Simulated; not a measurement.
**Single-point calculation, with input and output: SrSnP**

- system: SrSnP (P4/nmm, 6 atoms in the cell)
- method: DFT, PBE, plane waves, PAW, no spin polarisation

The structure derives from a Materials Project entry. Figures and captions count atoms from 1; the log counts them from 0 in places.

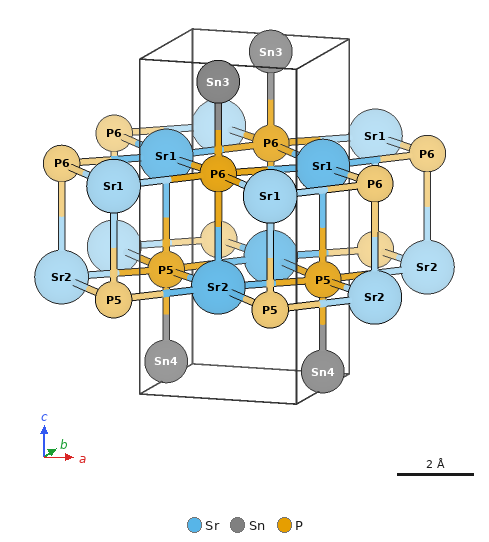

Fig. 1: The input geometry (ball-and-stick view of the cell of the calculation, seen slightly off an axis; neighbours outside the cell are drawn fainter; atoms are numbered from 1 in the order of the input). Near neighbours in the crystal (not all of them lie inside the picture): Sr has 5 P at 3.07 to 3.10 Å; Sn has 1 P at 2.49 Å; P has 1 Sn at 2.49 Å and 5 Sr at 3.07 to 3.10 Å.

Input
```yaml
crystal:
  lattice:
    - [4.3874269753, 0.0, 0.0]
    - [0.0, 4.3874269753, 0.0]
    - [0.0, 0.0, 9.0642002654]
  atoms:
    - { symbol: Sr, position: [0.0, 0.5, 0.6657847815] }
    - { symbol: Sr, position: [0.5, 0.0, 0.3342152185] }
    - { symbol: Sn, position: [0.5, 0.0, 0.9476349956] }
    - { symbol: Sn, position: [0.0, 0.5, 0.0523650044] }
    - { symbol: P, position: [0.0, 0.5, 0.3267394118] }
    - { symbol: P, position: [0.5, 0.0, 0.6732605882] }
basis:
  ecutwfc: 420
kpoints:
  mp_grid: { grid: [4, 4, 2] }
  band_path:
    path:
      - [[0.0, 0.0, 0.0], [0.0, 0.5, 0.0], [0.5, 0.5, 0.0], [0.0, 0.0, 0.0], [0.0, 0.0, 0.5], [0.0, 0.5, 0.5], [0.5, 0.5, 0.5], [0.0, 0.0, 0.5]]
      - [[0.0, 0.5, 0.0], [0.0, 0.5, 0.5]]
      - [[0.5, 0.5, 0.0], [0.5, 0.5, 0.5]]
    npoints: 14
hamiltonian:
  xc: pbe
scf:
  occupations: { method: fermi_dirac, width: 0.15 }
  n_extra_bands: 15
output:
  forces: true
  stress: true
  eigenvalues: true
  populations: true
  dos: { projected: true, de: 0.02, nscf_kmesh: { grid: [6, 6, 3] } }
  bader: true
  write_density: true
  write_potential: true
  elf: true
  volumetric_format: npy
```

Hardware: 1 thread of Arm Neoverse V1, 24 GiB of memory available, shared host.

Launch command:
```bash
dft run input.yaml --threads 1 --pin off --max-ram 2560MiB --backend cpu --events-out ev --progress --plain --runs-dir out
```

What the program printed
```
scf.n_extra_bands = 15 over 29 filled bands (N_el = 58.0): the run solves 44 bands
Engine: dft, aarch64-unknown-linux-gnu
Pseudopotentials: kind: paw
Pseudopotential: Sr, paw, valence charge 10, recommended cutoff 420 eV (normal), Sr.paw
Pseudopotential: Sn, paw, valence charge 14, recommended cutoff 420 eV (normal), Sn.paw
Pseudopotential: P, paw, valence charge 5, recommended cutoff 420 eV (normal), P.paw
Functional definition: PBE
  parameter kappa = 0.804
  parameter beta = 0.06672455060314922
  exchange = pbe_x(kappa = kappa, mu = beta*pi^2/3)
  correlation = pbe_c(beta = beta)
Crystal: 6 atoms, lattice volume = 174.481 Å³
Basis set: ecut = 420 eV, 3463 PW (Γ), exchange–correlation on 60×60×128 points (8 copies of the dense FFT grid, shifted against one another)
Bands: 44, of which v1, the nominal top of the filled ones, is band 29 counted from 1 (28 counted from 0)
Symmetry: 16 space group operations
Space group: P4/nmm (ITA 129), of the structure as read, at distance tolerance 5.6e-5 Å
k-points: 12 of 32
Non-local potential: Sr, projectors of the file, l = 0: 3, l = 1: 2, l = 2: 2
Non-local potential: Sn, projectors of the file, l = 0: 2, l = 1: 2, l = 2: 2, l = 3: 2
Non-local potential: P, projectors of the file, l = 0: 2, l = 1: 2, l = 2: 2
PAW form: soft (Blöchl's): semilocal exchange-correlation on the pseudo side does not see the compensation charge
PAW one-centre angular grid: Sr, 110 points (default); XC on 64 Gauss nodes
PAW one-centre angular grid: Sn, 590 points (default); XC on 64 Gauss nodes
PAW one-centre angular grid: P, 110 points (default); XC on 64 Gauss nodes
Initial density: superposition of atomic densities (neutral atoms: chi_scale 0, normalization atom), corrected by the library's trained network
Initial wavefunctions: pseudopotential atomic-orbital guess
Functional: x = pbe(κ = 0.804, μ = 0.2195149727645171), c = pbe(β = 0.06672455060314922)
SCF iter   1: F=—  HF=-20652.860580 eV  |F-HF|=—  |Δ(HF+E_count)|=         —  Δρ=1.19e-3  dr2=1.98e-3  ethr=1.77e-3  ⟨swp⟩=11.6  Hψ=3469  notcnv=0  defer=14
preconditioner: auto → Kerker (q_TF=auto, 2.271 Å⁻¹)  [metal: Δε(μ)=0.074 eV  Ē_g=8.284 eV  σ=0.150 eV  W_gap=0.12  n_scr=38 (ndim 8)  ℏωp=13.2 eV  f_vac=0.000  D(μ)=1.32/eV (n_scr^D=2)]
SCF iter   2: F=—  HF=-20652.860968 eV  |F-HF|=—  |Δ(HF+E_count)|=   3.88e-4  Δρ=7.22e-4  dr2=1.58e-3  ethr=3.42e-6  ⟨swp⟩=3.1  Hψ=1106  notcnv=0  defer=12
SCF iter   3: F=—  HF=-20652.861049 eV  |F-HF|=—  |Δ(HF+E_count)|=   8.16e-5  Δρ=4.07e-4  dr2=5.89e-4  ethr=2.72e-6  ⟨swp⟩=1.0  Hψ=497  notcnv=0  defer=12
SCF iter   4: F=—  HF=-20652.861116 eV  |F-HF|=—  |Δ(HF+E_count)|=   6.70e-5  Δρ=8.76e-5  dr2=5.02e-5  ethr=1.02e-6  ⟨swp⟩=2.1  Hψ=616  notcnv=0  defer=12
SCF iter   5: F=—  HF=-20652.861097 eV  |F-HF|=—  |Δ(HF+E_count)|=   1.99e-5  Δρ=4.32e-5  dr2=1.72e-5  ethr=8.66e-8  ⟨swp⟩=2.2  Hψ=659  notcnv=0  defer=12
SCF iter   6: F=—  HF=-20652.861095 eV  |F-HF|=—  |Δ(HF+E_count)|=   1.87e-6  Δρ=2.44e-5  dr2=5.12e-6  ethr=2.97e-8  ⟨swp⟩=1.6  Hψ=522  notcnv=0  defer=12
SCF iter   7: F=—  HF=-20652.861094 eV  |F-HF|=—  |Δ(HF+E_count)|=   7.86e-7  Δρ=1.33e-5  dr2=1.29e-6  ethr=8.82e-9  ⟨swp⟩=1.5  Hψ=541  notcnv=0  defer=12
SCF iter   8: F=—  HF=-20652.861094 eV  |F-HF|=—  |Δ(HF+E_count)|=   2.36e-7  Δρ=4.94e-6  dr2=2.14e-7  ethr=2.22e-9  ⟨swp⟩=2.0  Hψ=575  notcnv=0  defer=12
SCF iter   9: F=-20652.861094 eV  HF=-20652.861094 eV  |F-HF|=2.01e-8  |Δ(HF+E_count)|=   4.27e-8  Δρ=1.58e-6  dr2=2.17e-8  ethr=1.72e-10  ⟨swp⟩=18.2  Hψ=3955  notcnv=0
SCF 1 converged in 9 iterations: F = -20652.861094 eV  dr2 = 2.17e-8
  greatest PAW one-centre occupation: 0.991 electrons in one spin orbital (limit 2), on the Sn atom at site 3 (counted from 0), in its partial waves of l = 2
NSCF: frozen V_eff on 129 k-points
NSCF: frozen V_eff on 20 k-points
SCF converged after 9 iterations
Free energy (F): -20652.861094 eV
Harris-Foulkes:  -20652.861094 eV  (|F-HF|=2.01e-8)
Internal energy: -20652.757512 eV  (E = F + TS)
E sigma→0 (E₀):  -20652.809303 eV
Entropy (-TS):   -0.103582 eV (-17.264 meV/atom)
Fermi energy:    7.857660 eV
--- Per-component energies (eV) ---
  E_band       = -417.040598
  E_kinetic    = 1002.330709
  E_local      = -3952.842180  (includes V_loc(G=0)·N_el)
  E_nonlocal   = 407.236265
  E_hartree    = 1785.868853
  E_xc         = -1234.330762
  E_vxc        = -637.165745  (∫ρ·V_xc dr)
  E_paw        = -14801.492941  (= ΣΔE_a)
  E_vpaw       = -808.344272  (= ΣTr[D̂ρ^β])
  E_aug_tail   = 0.000003  (compensation charges beyond the density's cutoff)
  E_ewald      = -3859.527459
  E_smearing   = -0.103582  (= −TS)
  E_closure    = 0.000000  (closes the sum)
  Σ components = -20652.861094   (vs F -20652.861094, Δ=0.00e0)
--- Forces (eV/Å), atoms counted from 1 ---
  atom   1  Sr    -0.00000000     0.00000000    -0.00053846
  atom   2  Sr     0.00000000     0.00000000     0.00053846
  atom   3  Sn     0.00000000     0.00000000    -0.00035838
  atom   4  Sn     0.00000000     0.00000000     0.00035838
  atom   5  P     -0.00000000     0.00000000    -0.00018172
  atom   6  P      0.00000000     0.00000000     0.00018172
  max |Σ_I F_I| component: 5.05e-28 eV/Å
--- Stress (GPa, compression-positive) ---
       -0.001727       0.000000      -0.000000
        0.000000      -0.001727      -0.000000
       -0.000000      -0.000000       0.002921
  P = ⅓ Tr σ = -0.0002 GPa (-0.002 kbar)
--- Band table (eV; the first three rows and the last of 12) ---
  k-point 0: bands = ["-27.2462", "-27.2368", "-13.8773", "-13.8149", "-13.7595", "-13.7272", "-13.6955", "-13.6955", "-13.6940", "-13.6940", "-13.6929", "-13.6305", "-9.4603", "-9.3621", "-9.2333", "-9.2333", "-9.1906", "-9.1906", "-2.8257", "-2.0306", "-0.4015", "3.1242", "5.0706", "6.1622", "6.1656", "6.1656", "7.2099", "7.2099", "7.7901", "7.7901", "8.9395", "9.9283", "10.2822", "11.1374", "11.5833", "11.8505", "11.8522", "11.8522", "11.9161", "12.0002", "12.1573", "12.3273", "12.3273", "12.7437"]
  k-point 1: bands = ["-27.2462", "-27.2369", "-13.8773", "-13.8149", "-13.7595", "-13.7273", "-13.6955", "-13.6955", "-13.6940", "-13.6940", "-13.6929", "-13.6305", "-9.4554", "-9.3668", "-9.2327", "-9.2327", "-9.1913", "-9.1913", "-2.6658", "-2.2494", "-0.3385", "2.7898", "6.0650", "6.1605", "6.1605", "6.4182", "7.0077", "7.0077", "8.2498", "8.2498", "8.3320", "9.0459", "9.6700", "10.6260", "10.6260", "10.7613", "11.2736", "11.5950", "12.1380", "12.2866", "12.8526", "13.5791", "13.5791", "13.7087"]
  k-point 2: bands = ["-27.2429", "-27.2362", "-13.8563", "-13.7953", "-13.7684", "-13.7486", "-13.7304", "-13.7091", "-13.6809", "-13.6783", "-13.6767", "-13.6334", "-9.4481", "-9.3903", "-9.2748", "-9.2579", "-9.2191", "-9.1889", "-2.4938", "-1.8779", "-0.0361", "2.4660", "4.5366", "4.7594", "6.2216", "6.2749", "6.2924", "6.6965", "7.8595", "8.1770", "9.9326", "10.4932", "10.4962", "10.9248", "11.3766", "12.0537", "12.1453", "12.1846", "12.3623", "12.5916", "12.7180", "13.1370", "13.2505", "13.3272"]
  k-point 11: bands = ["-27.2339", "-27.2339", "-13.7980", "-13.7980", "-13.7391", "-13.7391", "-13.7033", "-13.7033", "-13.6975", "-13.6975", "-13.6975", "-13.6975", "-9.3885", "-9.3885", "-9.3321", "-9.3321", "-9.2696", "-9.2696", "-1.9378", "-1.9378", "1.5582", "1.5582", "4.1137", "4.1137", "5.8141", "5.8141", "5.9698", "5.9698", "7.1434", "7.1434", "8.7185", "8.7185", "9.9106", "9.9106", "12.4407", "12.4407", "13.0157", "13.0157", "13.6342", "13.6342", "13.6611", "13.6611", "14.1385", "14.1385"]
--- Löwdin populations: 6 sites ---
  site symbol       q [e]
     0     Sr      8.4186
     1     Sr      8.4186
     2     Sn     14.0930
     3     Sn     14.0930
     4      P      6.2019
     5      P      6.2019
  spilling = 0.009879 (of n_electrons = 58.000000)
--- Bader charges: 6 sites ---
  site symbol  charge [e]  shift [e]
     0     Sr      1.4076     0.0000
     1     Sr      1.4075     0.0000
     2     Sn      0.0644     0.0010
     3     Sn      0.0644     0.0010
     4      P     -1.4719     0.0010
     5      P     -1.4719     0.0010
  estimated error of the sums over rays = 2.8e-4 e
```

File bader_charges.tsv
```
# site	symbol	x_ang	y_ang	z_ang	partial_charge_e	electrons	volume_ang3	relative_density_drop	shared_charge_e	partial_wave_shift_e
# quadrature_error_electrons = 2.8e-4
0	Sr	0.0000	2.1937	6.0348	1.40755	36.59245	20.19	-	1.40755	0.00000
1	Sr	2.1937	0.0000	3.0294	1.40753	36.59247	20.19	-	1.40753	0.00000
2	Sn	2.1937	0.0000	8.5896	0.06435	49.93565	31.20	-	0.06435	0.00105
3	Sn	0.0000	2.1937	0.4746	0.06436	49.93564	31.20	-	0.06436	0.00105
4	P	0.0000	2.1937	2.9616	-1.47189	16.47189	35.85	-	-1.47189	0.00105
5	P	2.1937	0.0000	6.1026	-1.47191	16.47191	35.85	-	-1.47191	0.00105
```

Results in brief

- outcome: converged
- space group (tolerance 0.01 Å): P4/nmm (129)
- electrons treated: 58
- free energy: −20652.8611 eV
- Fermi energy: 7.858 eV
- gap on the k-point mesh: none (metallic)
- pressure: 0.00 GPa
- largest force (length of the vector): 0.001 eV/Å
- wall time: 99 s
- peak memory: 0.69 GiB

Remarks

These settings are looser than, or depart from, a standard set-up, so the numbers are not reference values for this system. Results for this metal are sensitive to the k-point mesh.
